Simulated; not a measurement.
# Neighbours in InPt₃, shell by shell

InPt₃ in the cubic space group Pm3̄m, a = 4.015 Å. The picture shows the structure after relaxing cell and atoms with r²SCAN.

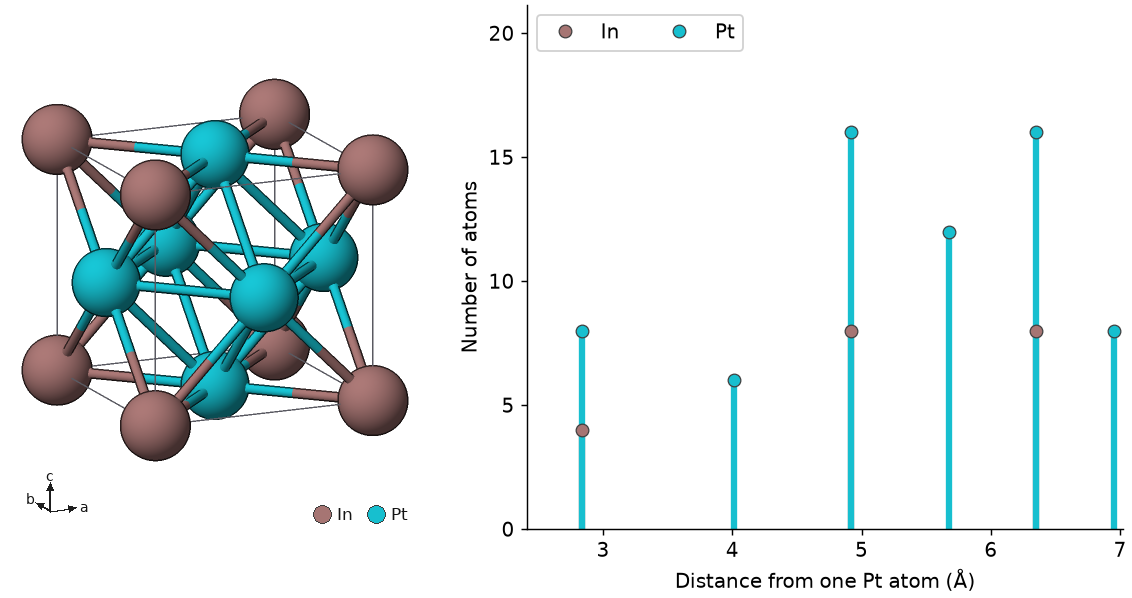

Counting outward from one Pt, the atoms come in shells: 4 In at 2.84 Å, 8 Pt at 2.84 Å, 6 Pt at 4.01 Å and 8 In at 4.92 Å. A pair distribution function has its peaks at these distances, each broadened by the atoms' motion. The nearest other Pt atoms lie 2.84 Å away, 1.00 times as far as the first shell.

```
distance (Å)  element  atoms
       2.839       In      4
       2.839       Pt      8
       4.015       Pt      6
       4.917       In      8
       4.917       Pt     16
       5.677       Pt     12
       6.348       In      8
       6.348       Pt     16
       6.953       Pt      8
```

The structure is taken as given: this run doesn't tell whether it is the form that the compound takes at room conditions.

Run time: 16 s on 4 threads of Arm Neoverse V1, shared host (cell relaxation, r2SCAN, InPt3, 4 atoms, k-mesh 10×10×10, cutoff 500 eV).
